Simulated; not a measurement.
# O vacancy in SiO₂: how the atoms around it move

An O vacancy in SiO₂, a crystal with space group P3₁21: charge state +2, in a supercell of 71 atoms. The atoms were relaxed with r²SCAN.

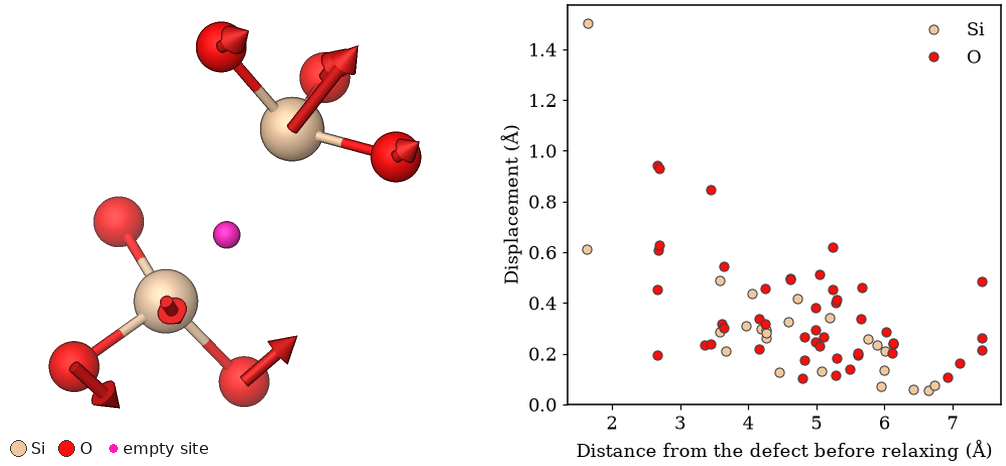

Left: the surroundings of the defect before relaxing, with arrows that show the displacements. Right: how far each atom moves.

The nearest neighbours of the empty site are two Si. Their distance from it grows from 1.64 to 2.61 Å on average. They don't all do so alike: afterwards they lie between 2.10 and 3.12 Å away. Six O from farther out come as near as that, 2.40–3.11 Å away. The largest displacement is 1.50 Å; beyond 5.0 Å, half the shortest distance between a defect and its periodic image, no atom moves by more than 0.62 Å.

Measured cost: 4.6 min on 4 threads of Arm Neoverse V2, shared host (relaxation of atoms, r2SCAN, Si24O47, 71 atoms, charge +2, k-mesh 1×1×1, cutoff 500 eV).
